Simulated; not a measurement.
# C₇H₆O₃: single points with varied inputs

Aim: run C₇H₆O₃ under a spread of inputs, and see what each costs and gives.

The runs use an electronic-structure code, Gaussian basis; the settings change from run to run.

### 1 The geometry

The structure was relaxed beforehand with PBE0-D4 in a triple-zeta def2 set.

SMILES `O=C(O)c1cccc(O)c1`, 16 atoms, charge 0, spin multiplicity 1.

Atoms are counted from 1 here; the program's logs count them from 0.

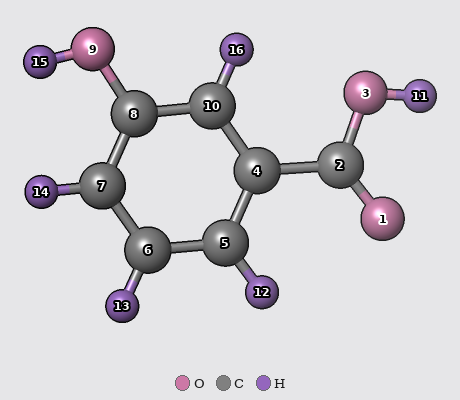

The geometry (oxygen pink, carbon grey, hydrogen purple); atoms are numbered from 1 in the order of the file.

### 2 RPA/STO-3G

Options: multiplicity 3, atoms shaken by 0.08 Å, relativity set to scalar, correlated electrons set to outside_noble_gas, high accuracy, the search for lower states set to full.

The input, in.yaml:

```yaml
crystal:
  periodic: [false, false, false]
  atoms:
    - {symbol: O, position_ang: [2.686585, -1.632418, -0.683768]}
    - {symbol: C, position_ang: [1.649902, -1.429764, -0.076526]}
    - {symbol: O, position_ang: [1.349347, -2.610066, 0.720962]}
    - {symbol: C, position_ang: [0.698861, -0.527066, -0.157462]}
    - {symbol: C, position_ang: [0.880079, 0.513239, -0.876046]}
    - {symbol: C, position_ang: [-0.136701, 1.656052, -0.959818]}
    - {symbol: C, position_ang: [-1.242906, 1.670910, -0.229823]}
    - {symbol: C, position_ang: [-1.439707, 0.509682, 0.715144]}
    - {symbol: O, position_ang: [-2.408524, 0.365569, 1.337881]}
    - {symbol: C, position_ang: [-0.580570, -0.661262, 0.810218]}
    - {symbol: H, position_ang: [2.136539, -3.339392, 0.569746]}
    - {symbol: H, position_ang: [1.906493, 0.741295, -1.480494]}
    - {symbol: H, position_ang: [0.129321, 2.631091, -1.542797]}
    - {symbol: H, position_ang: [-1.786357, 2.471247, -0.216252]}
    - {symbol: H, position_ang: [-3.058450, 1.252421, 1.321254]}
    - {symbol: H, position_ang: [-0.717341, -1.437475, 1.324504]}
basis:
  gaussian: {orbitals: STO-3G}
magnetization: {spin_polarized: true, initial_magnetization: 2}
hamiltonian: {xc: {name: r2SCAN}, pseudopotentials: {relativity: scalar}}
correlation: {method: rpa, electrons: outside_noble_gas}
accuracy: high
scf: {lower_state_search: full}
```

Command:

```
$ dft run in.yaml --threads 2 --pin off --events-out ev --progress --plain --max-ram 20480MiB --backend cpu
```

Log:

```text
Functional definition: r2SCAN
  name "r2SCAN"
  cite "Furness, Kaplan, Ning, Perdew & Sun, J. Phys. Chem. Lett. 11, 8208 (2020) doi:10.1021/acs.jpclett.0c02405"
  cite "Furness, Kaplan, Ning, Perdew & Sun, J. Phys. Chem. Lett. 11, 9248 (2020) doi:10.1021/acs.jpclett.0c03077"
  parent r2scan
  parameter k0 = 0.174
  parameter k1 = 0.065
  parameter a1 = 4.9479
  exchange = r2scan_x(k0 = k0, k1 = k1, a1 = a1)
  correlation = r2scan_c
1295 factors; integrals over basis functions are off by at most 3.3e-8 eV
mean field evaluation 1: about -13307.7964 eV, gradient 2.4e1 eV
mean field evaluation 2: about -13307.5571 eV, gradient 2.4e1 eV
mean field evaluation 4: about -13309.2969 eV, gradient 1.6e1 eV
mean field evaluation 8: about -13309.4097 eV, gradient 1.8e1 eV
mean field evaluation 16: about -13312.6653 eV, gradient 4.7e-4 eV
mean field evaluation 32: about -13312.6274 eV, gradient 1.7e0 eV
mean field evaluation 64: about -13312.6340 eV, gradient 8.7e-1 eV
mean field evaluation 96: about -13284.5985 eV, gradient 3.1e1 eV
mean field evaluation 128: about -13224.2686 eV, gradient 6.8e1 eV
mean field evaluation 160: about -13312.0744 eV, gradient 7.7e0 eV
mean field evaluation 192: about -13309.6585 eV, gradient 1.6e1 eV
mean field evaluation 224: about -13311.7786 eV, gradient 9.5e0 eV
mean field evaluation 256: about -13310.5943 eV, gradient 1.5e1 eV
mean field -13312.66526071 eV, -489.2314246824 hartree, gradient 2.1e-8 eV, S^2 2.029654; 18 other end points of the search recorded, 0 dependent functions left out
10 core orbitals not correlated: weight in the atoms' cores, before any rotation towards them, 1.000 or more for the frozen orbitals, at most 0.000 for the correlated occupied ones
reference -13239.65169647 eV, -486.5482256869 hartree; 27, 25 occupied and 19, 21 virtual orbitals, 1295 factors
Total energy: -13266.05989034 eV, -487.5187089115 hartree
Relativity: scalar
```

Wall time 56 s (2 threads of AMD EPYC 7R13, shared host).

⟨S²⟩ 2.030.

### 3 PBE0/def2-SVPD

Set apart from the defaults: atoms shaken by 0.08 Å, a point charge of 0.50 e beside it.

The input, in.yaml:

```yaml
crystal:
  periodic: [false, false, false]
  atoms:
    - {symbol: O, position_ang: [2.577211, -1.574065, -0.872210]}
    - {symbol: C, position_ang: [1.683982, -1.726616, -0.145805]}
    - {symbol: O, position_ang: [1.320957, -2.686612, 0.612944]}
    - {symbol: C, position_ang: [0.584839, -0.529596, -0.157673]}
    - {symbol: C, position_ang: [0.888462, 0.594998, -0.941506]}
    - {symbol: C, position_ang: [0.006028, 1.636096, -0.825109]}
    - {symbol: C, position_ang: [-1.266359, 1.658529, -0.220693]}
    - {symbol: C, position_ang: [-1.350967, 0.420300, 0.710429]}
    - {symbol: O, position_ang: [-2.429380, 0.479302, 1.357314]}
    - {symbol: C, position_ang: [-0.431911, -0.571558, 0.634405]}
    - {symbol: H, position_ang: [1.887519, -3.303983, 0.669890]}
    - {symbol: H, position_ang: [1.731131, 0.736849, -1.407278]}
    - {symbol: H, position_ang: [0.312434, 2.564912, -1.649575]}
    - {symbol: H, position_ang: [-1.751090, 2.415686, -0.113171]}
    - {symbol: H, position_ang: [-3.059677, 1.315144, 1.303917]}
    - {symbol: H, position_ang: [-0.650436, -1.419818, 1.167806]}
basis:
  gaussian: {orbitals: def2-SVPD, point_charges: [{charge: 0.50, position_ang: [6.291, 0.328, 0.808]}]}
hamiltonian: {xc: {name: PBE0}}
output: {forces: true}
```

Launched as before.

Log, cut to the lines that bear on the results:

```text
Functional definition: PBE0
  name "PBE0"
  cite "Adamo & Barone, J. Chem. Phys. 110, 6158 (1999) doi:10.1063/1.478522"
  cite "Perdew, Burke & Ernzerhof, Phys. Rev. Lett. 77, 3865 (1996) doi:10.1103/PhysRevLett.77.3865"
  parent pbe
[...]
2122 factors; their error is unknown
[...]
mean field -13469.56676969 eV, -494.9974487860 hartree, gradient 2.9e-5 eV, S^2 0.000000; 0 other end points of the search recorded, 0 dependent functions left out
[...]
reference -13469.56681893 eV, -494.9974505954 hartree; 36, 36 occupied and 221, 221 virtual orbitals, 2122 factors
Total energy: -13469.56681893 eV, -494.9974505954 hartree
Atom 0 at     2.577211    -1.574065    -0.872210 Å, force     4.325776    -0.971132    -1.859735 eV/Å
Atom 1 at     1.683982    -1.726616    -0.145805 Å, force    -5.577800     5.087455    -0.350734 eV/Å
[...]
Atom 6 at    -1.266359     1.658529    -0.220693 Å, force    10.394078   -13.316719     0.849839 eV/Å
Atom 7 at    -1.350967     0.420300     0.710429 Å, force     0.119921     7.322687    -5.820999 eV/Å
Atom 8 at    -2.429380     0.479302     1.357314 Å, force    -6.052530     0.221310     4.175453 eV/Å
Atom 9 at    -0.431911    -0.571558     0.634405 Å, force    -4.166587    -0.014781     2.685237 eV/Å
Atom 10 at     1.887519    -3.303983     0.669890 Å, force     6.933053    -7.732387     0.580246 eV/Å
Atom 11 at     1.731131     0.736849    -1.407278 Å, force     4.924691     0.359291    -2.952167 eV/Å
Atom 12 at     0.312434     2.564912    -1.649575 Å, force    -1.010674    -2.228457     2.683487 eV/Å
Atom 13 at    -1.751090     2.415686    -0.113171 Å, force    -6.598742     9.323498     1.197485 eV/Å
Atom 14 at    -3.059677     1.315144     1.303917 Å, force     2.659635    -2.693884    -0.222829 eV/Å
Atom 15 at    -0.650436    -1.419818     1.167806 Å, force    -0.366021    -2.342702     1.679775 eV/Å
Dipole moment:    -0.625345     0.052931     0.393140 e Å
```

It took 11 s on 2 threads of AMD EPYC 7R13, shared host; peak memory 1.1 GiB.

Largest force 16.914 eV/Å, dipole 3.56 D.

### 4 BLYP/def2-mTZVP

Set apart from the defaults: charge +1, multiplicity 2, D3(BJ) dispersion, high accuracy.

The input, in.yaml:

```yaml
crystal:
  periodic: [false, false, false]
  atoms:
    - {symbol: O, position_ang: [2.633394, -1.623988, -0.807450]}
    - {symbol: C, position_ang: [1.619806, -1.613724, -0.158553]}
    - {symbol: O, position_ang: [1.267282, -2.640874, 0.634018]}
    - {symbol: C, position_ang: [0.642062, -0.500485, -0.139642]}
    - {symbol: C, position_ang: [0.909253, 0.611656, -0.932731]}
    - {symbol: C, position_ang: [0.016875, 1.667001, -0.937172]}
    - {symbol: C, position_ang: [-1.131906, 1.620721, -0.160861]}
    - {symbol: C, position_ang: [-1.393427, 0.507527, 0.629465]}
    - {symbol: O, position_ang: [-2.498097, 0.407348, 1.407217]}
    - {symbol: C, position_ang: [-0.504314, -0.558007, 0.641154]}
    - {symbol: H, position_ang: [1.968088, -3.300798, 0.545113]}
    - {symbol: H, position_ang: [1.811516, 0.626050, -1.529775]}
    - {symbol: H, position_ang: [0.210824, 2.539662, -1.549591]}
    - {symbol: H, position_ang: [-1.829236, 2.453530, -0.168645]}
    - {symbol: H, position_ang: [-3.030095, 1.202289, 1.313056]}
    - {symbol: H, position_ang: [-0.715123, -1.420609, 1.258694]}
basis:
  gaussian: {orbitals: def2-mTZVP}
total_charge: 1
magnetization: {spin_polarized: true, initial_magnetization: 1}
hamiltonian: {xc: {name: BLYP}, dispersion: d3bj}
accuracy: high
output: {forces: true}
```

The command is unchanged.

Log, cut to the lines that bear on the results:

```text
Functional definition: BLYP
  name "BLYP"
  cite "Becke, Phys. Rev. A 38, 3098 (1988) doi:10.1103/PhysRevA.38.3098"
  cite "Lee, Yang & Parr, Phys. Rev. B 37, 785 (1988) doi:10.1103/PhysRevB.37.785"
[...]
4640 factors; integrals over basis functions are off by at most 5.5e-8 eV
[...]
mean field -13490.54117213 eV, -495.7682438587 hartree, gradient 1.3e-8 eV, S^2 0.754174; 5 other end points of the search recorded, 0 dependent functions left out
[...]
reference -13490.54123909 eV, -495.7682463193 hartree; 36, 35 occupied and 187, 188 virtual orbitals, 4640 factors
Total energy: -13491.49326692 eV, -495.8032326968 hartree
Atom 0 at     2.633394    -1.623988    -0.807450 Å, force     1.462989     0.415740    -1.025925 eV/Å
Atom 1 at     1.619806    -1.613724    -0.158553 Å, force    -0.851428    -0.422992     0.749596 eV/Å
[...]
Atom 6 at    -1.131906     1.620721    -0.160861 Å, force     0.192835     1.432128    -0.962420 eV/Å
Atom 7 at    -1.393427     0.507527     0.629465 Å, force    -1.263320     0.065278     0.954359 eV/Å
Atom 8 at    -2.498097     0.407348     1.407217 Å, force     1.231214    -0.857504    -0.321591 eV/Å
Atom 9 at    -0.504314    -0.558007     0.641154 Å, force     1.059668    -1.364265     0.237420 eV/Å
Atom 10 at     1.968088    -3.300798     0.545113 Å, force     0.579044    -0.799719     0.082147 eV/Å
Atom 11 at     1.811516     0.626050    -1.529775 Å, force     0.164177     0.018757    -0.174082 eV/Å
Atom 12 at     0.210824     2.539662    -1.549591 Å, force     0.021858     0.146725    -0.061503 eV/Å
Atom 13 at    -1.829236     2.453530    -0.168645 Å, force    -0.064107     0.148390    -0.034015 eV/Å
Atom 14 at    -3.030095     1.202289     1.313056 Å, force    -0.867949     0.911258    -0.001086 eV/Å
Atom 15 at    -0.715123    -1.420609     1.258694 Å, force    -0.061636    -0.196645     0.062300 eV/Å
Dipole moment:    -0.762128     0.721351     0.095916 e Å
```

Run time: 54 s. Hardware: 2 threads of AMD EPYC 7R13, shared host; peak memory 1.7 GiB.

Largest force 1.835 eV/Å, ⟨S²⟩ 0.754.

### 5 r2SCAN50/def2-TZVPP

Edit in.yaml of step 4 so:

```diff
@@ -20,7 +20,4 @@
 basis:
-  gaussian: {orbitals: def2-mTZVP}
-total_charge: 1
-magnetization: {spin_polarized: true, initial_magnetization: 1}
-hamiltonian: {xc: {name: BLYP}, dispersion: d3bj}
-accuracy: high
+  gaussian: {orbitals: def2-TZVPP}
+hamiltonian: {xc: {name: r2SCAN50}}
 output: {forces: true}
```

Command:

```
$ dft run in.yaml --threads 2 --pin off --events-out ev --progress --plain --max-ram 20480MiB --backend cuda --devices 0, --max-vram 18GiB
```

Log, cut to the lines that bear on the results:

```text
Functional definition: r2SCAN50
  name "r2SCAN50"
  cite "Bursch, Neugebauer, Ehlert & Grimme, J. Chem. Phys. 156, 134105 (2022) doi:10.1063/5.0086040"
  cite "Furness, Kaplan, Ning, Perdew & Sun, J. Phys. Chem. Lett. 11, 8208 (2020) doi:10.1021/acs.jpclett.0c02405"
  cite "Furness, Kaplan, Ning, Perdew & Sun, J. Phys. Chem. Lett. 11, 9248 (2020) doi:10.1021/acs.jpclett.0c03077"
  parent r2scan
[...]
2432 factors; their error is unknown
[...]
mean field -13493.04167741 eV, -495.8601357328 hartree, gradient 4.1e-5 eV, S^2 0.000000; 0 other end points of the search recorded, 0 dependent functions left out
[...]
reference -13493.04168474 eV, -495.8601360021 hartree; 36, 36 occupied and 358, 358 virtual orbitals, 2432 factors
Total energy: -13493.04168474 eV, -495.8601360021 hartree
Atom 0 at     2.633394    -1.623988    -0.807450 Å, force    -1.181087    -0.012457     0.768267 eV/Å
[...]
Atom 6 at    -1.131906     1.620721    -0.160861 Å, force     0.058686    -0.167033     0.054602 eV/Å
Atom 7 at    -1.393427     0.507527     0.629465 Å, force     0.036850    -0.016305    -0.015037 eV/Å
Atom 8 at    -2.498097     0.407348     1.407217 Å, force     0.053457     0.699928    -0.424084 eV/Å
Atom 9 at    -0.504314    -0.558007     0.641154 Å, force     0.036342     0.097205    -0.078674 eV/Å
Atom 10 at     1.968088    -3.300798     0.545113 Å, force    -0.546695     0.496113     0.079545 eV/Å
Atom 11 at     1.811516     0.626050    -1.529775 Å, force    -0.294453    -0.005390     0.195067 eV/Å
Atom 12 at     0.210824     2.539662    -1.549591 Å, force    -0.064016    -0.288943     0.202897 eV/Å
Atom 13 at    -1.829236     2.453530    -0.168645 Å, force     0.226160    -0.275357     0.005393 eV/Å
Atom 14 at    -3.030095     1.202289     1.313056 Å, force     0.407049    -0.637823     0.088351 eV/Å
Atom 15 at    -0.715123    -1.420609     1.258694 Å, force     0.068498     0.279230    -0.200301 eV/Å
Dipole moment:    -0.460608     0.348541     0.105089 e Å
```

It took 3.9 s on 1 × H100 (card shared with other runs) with 2 threads of AMD EPYC 7R13, shared host; peak host memory 1 GiB.

Largest force 1.409 eV/Å, dipole 2.82 D.

### 6 revPBE/def2-SVP

Options: charge +1, multiplicity 2, finite nuclei, D4 dispersion.

Edit in.yaml of step 5 so:

```diff
@@ -20,4 +20,6 @@
 basis:
-  gaussian: {orbitals: def2-TZVPP}
-hamiltonian: {xc: {name: r2SCAN50}}
+  gaussian: {orbitals: def2-SVP, nuclear_model: gaussian}
+total_charge: 1
+magnetization: {spin_polarized: true, initial_magnetization: 1}
+hamiltonian: {xc: {name: revPBE}, dispersion: d4}
 output: {forces: true}
```

Command:

```
$ dft run in.yaml --threads 2 --pin off --events-out ev --progress --plain --max-ram 20480MiB --backend cpu
```

Log, cut to the lines that bear on the results:

```text
Functional definition: revPBE
  name "revPBE"
  cite "Zhang & Yang, Phys. Rev. Lett. 80, 890 (1998) doi:10.1103/PhysRevLett.80.890"
  cite "Perdew, Burke & Ernzerhof, Phys. Rev. Lett. 77, 3865 (1996) doi:10.1103/PhysRevLett.77.3865"
[...]
1883 factors; their error is unknown
[...]
mean field -13476.24711040 eV, -495.2429467789 hartree, gradient 3.0e-5 eV, S^2 0.754967; 7 other end points of the search recorded, 0 dependent functions left out
[...]
reference -13476.24715614 eV, -495.2429484597 hartree; 36, 35 occupied and 134, 135 virtual orbitals, 1883 factors
Total energy: -13477.64331433 eV, -495.2942563267 hartree
Atom 0 at     2.633394    -1.623988    -0.807450 Å, force     1.458586     0.426222    -1.014552 eV/Å
Atom 1 at     1.619806    -1.613724    -0.158553 Å, force    -0.901996    -0.878662     1.027521 eV/Å
[...]
Atom 6 at    -1.131906     1.620721    -0.160861 Å, force     0.210727     1.348800    -0.931397 eV/Å
Atom 7 at    -1.393427     0.507527     0.629465 Å, force    -1.924579     0.076458     1.401794 eV/Å
Atom 8 at    -2.498097     0.407348     1.407217 Å, force     1.507079    -0.807417    -0.524877 eV/Å
Atom 9 at    -0.504314    -0.558007     0.641154 Å, force     1.117919    -1.323155     0.202687 eV/Å
Atom 10 at     1.968088    -3.300798     0.545113 Å, force     0.539480    -0.716689     0.060887 eV/Å
Atom 11 at     1.811516     0.626050    -1.529775 Å, force     0.521295     0.015954    -0.404399 eV/Å
Atom 12 at     0.210824     2.539662    -1.549591 Å, force     0.096906     0.490293    -0.296382 eV/Å
Atom 13 at    -1.829236     2.453530    -0.168645 Å, force    -0.317308     0.444833    -0.030650 eV/Å
Atom 14 at    -3.030095     1.202289     1.313056 Å, force    -0.775185     0.864484    -0.047220 eV/Å
Atom 15 at    -0.715123    -1.420609     1.258694 Å, force    -0.142577    -0.528194     0.283044 eV/Å
Dipole moment:    -0.710119     0.637087     0.109856 e Å
```

It took 15 s on 2 threads of AMD EPYC 7R13, shared host.

Largest force 2.382 eV/Å, ⟨S²⟩ 0.755.

### 7 wPBEh/def2-SVPD

This run has multiplicity 3, coordinates scaled by 1.25, a grid of angular degree 23.

The input, in.yaml:

```yaml
crystal:
  periodic: [false, false, false]
  atoms:
    - {symbol: O, position_ang: [3.291743, -2.029985, -1.009312]}
    - {symbol: C, position_ang: [2.024757, -2.017155, -0.198191]}
    - {symbol: O, position_ang: [1.584102, -3.301092, 0.792523]}
    - {symbol: C, position_ang: [0.802577, -0.625606, -0.174552]}
    - {symbol: C, position_ang: [1.136567, 0.764570, -1.165913]}
    - {symbol: C, position_ang: [0.021093, 2.083752, -1.171465]}
    - {symbol: C, position_ang: [-1.414883, 2.025902, -0.201077]}
    - {symbol: C, position_ang: [-1.741784, 0.634409, 0.786832]}
    - {symbol: O, position_ang: [-3.122622, 0.509185, 1.759021]}
    - {symbol: C, position_ang: [-0.630393, -0.697509, 0.801443]}
    - {symbol: H, position_ang: [2.460110, -4.125997, 0.681391]}
    - {symbol: H, position_ang: [2.264395, 0.782562, -1.912219]}
    - {symbol: H, position_ang: [0.263530, 3.174578, -1.936988]}
    - {symbol: H, position_ang: [-2.286545, 3.066913, -0.210806]}
    - {symbol: H, position_ang: [-3.787619, 1.502861, 1.641321]}
    - {symbol: H, position_ang: [-0.893904, -1.775761, 1.573368]}
basis:
  gaussian: {orbitals: def2-SVPD, final_grid: {core_spheres: 8, valence_spheres: 7, degree: 23}}
magnetization: {spin_polarized: true, initial_magnetization: 2}
hamiltonian: {xc: {name: wPBEh}}
```

Launched as before.

Log, cut to the lines that bear on the results:

```text
Functional definition: wPBEh
  name "wPBEh"
  cite "Heyd, Scuseria & Ernzerhof, J. Chem. Phys. 118, 8207 (2003) doi:10.1063/1.1564060"
  cite "Krukau, Vydrov, Izmaylov & Scuseria, J. Chem. Phys. 125, 224106 (2006) doi:10.1063/1.2404663"
  cite "Heyd & Scuseria, J. Chem. Phys. 120, 7274 (2004) doi:10.1063/1.1668634"
  cite "Ernzerhof & Perdew, J. Chem. Phys. 109, 3313 (1998) doi:10.1063/1.476928"
  cite "Perdew, Burke & Ernzerhof, Phys. Rev. Lett. 77, 3865 (1996) doi:10.1103/PhysRevLett.77.3865"
  parent pbe
[...]
2122 factors; their error is unknown
241 factors; integrals over basis functions are off by at most 3.8e-7 eV
[...]
mean field -13451.91333811 eV, -494.3486971411 hartree, gradient 7.2e-5 eV, S^2 2.382740; 4 other end points of the search recorded, 0 dependent functions left out
reference -13451.91339433 eV, -494.3486992072 hartree; 37, 35 occupied and 220, 222 virtual orbitals, 2122 factors
Total energy: -13451.91339433 eV, -494.3486992072 hartree
```

Wall time 28 s (2 threads of AMD EPYC 7R13, shared host); peak memory 1.3 GiB.

⟨S²⟩ 2.383. The spin excess of 0.38 shows a contaminated determinant.

### 8 r2SCANh/6-31++G**

This run has charge +1, multiplicity 2.

The input, in.yaml:

```yaml
crystal:
  periodic: [false, false, false]
  atoms:
    - {symbol: O, position_ang: [2.633394, -1.623988, -0.807450]}
    - {symbol: C, position_ang: [1.619806, -1.613724, -0.158553]}
    - {symbol: O, position_ang: [1.267282, -2.640874, 0.634018]}
    - {symbol: C, position_ang: [0.642062, -0.500485, -0.139642]}
    - {symbol: C, position_ang: [0.909253, 0.611656, -0.932731]}
    - {symbol: C, position_ang: [0.016875, 1.667001, -0.937172]}
    - {symbol: C, position_ang: [-1.131906, 1.620721, -0.160861]}
    - {symbol: C, position_ang: [-1.393427, 0.507527, 0.629465]}
    - {symbol: O, position_ang: [-2.498097, 0.407348, 1.407217]}
    - {symbol: C, position_ang: [-0.504314, -0.558007, 0.641154]}
    - {symbol: H, position_ang: [1.968088, -3.300798, 0.545113]}
    - {symbol: H, position_ang: [1.811516, 0.626050, -1.529775]}
    - {symbol: H, position_ang: [0.210824, 2.539662, -1.549591]}
    - {symbol: H, position_ang: [-1.829236, 2.453530, -0.168645]}
    - {symbol: H, position_ang: [-3.030095, 1.202289, 1.313056]}
    - {symbol: H, position_ang: [-0.715123, -1.420609, 1.258694]}
basis:
  gaussian: {orbitals: "6-31++G**"}
total_charge: 1
magnetization: {spin_polarized: true, initial_magnetization: 1}
hamiltonian: {xc: {name: r2SCANh}}
```

The command is unchanged.

Log, cut to the lines that bear on the results:

```text
Functional definition: r2SCANh
  name "r2SCANh"
  cite "Bursch, Neugebauer, Ehlert & Grimme, J. Chem. Phys. 156, 134105 (2022) doi:10.1063/5.0086040"
  cite "Furness, Kaplan, Ning, Perdew & Sun, J. Phys. Chem. Lett. 11, 8208 (2020) doi:10.1021/acs.jpclett.0c02405"
  cite "Furness, Kaplan, Ning, Perdew & Sun, J. Phys. Chem. Lett. 11, 9248 (2020) doi:10.1021/acs.jpclett.0c03077"
  parent r2scan
[...]
2160 factors; their error is unknown
[...]
mean field -13482.30449744 eV, -495.4655516466 hartree, gradient 2.4e-5 eV, S^2 0.775864; 6 other end points of the search recorded, 0 dependent functions left out
reference -13482.30454274 eV, -495.4655533116 hartree; 36, 35 occupied and 190, 191 virtual orbitals, 2160 factors
Total energy: -13482.30454274 eV, -495.4655533116 hartree
```

Run time: 49 s. Hardware: 2 threads of AMD EPYC 7R13, shared host; peak memory 1.3 GiB.

⟨S²⟩ 0.776.

[end of part 1 of 2]
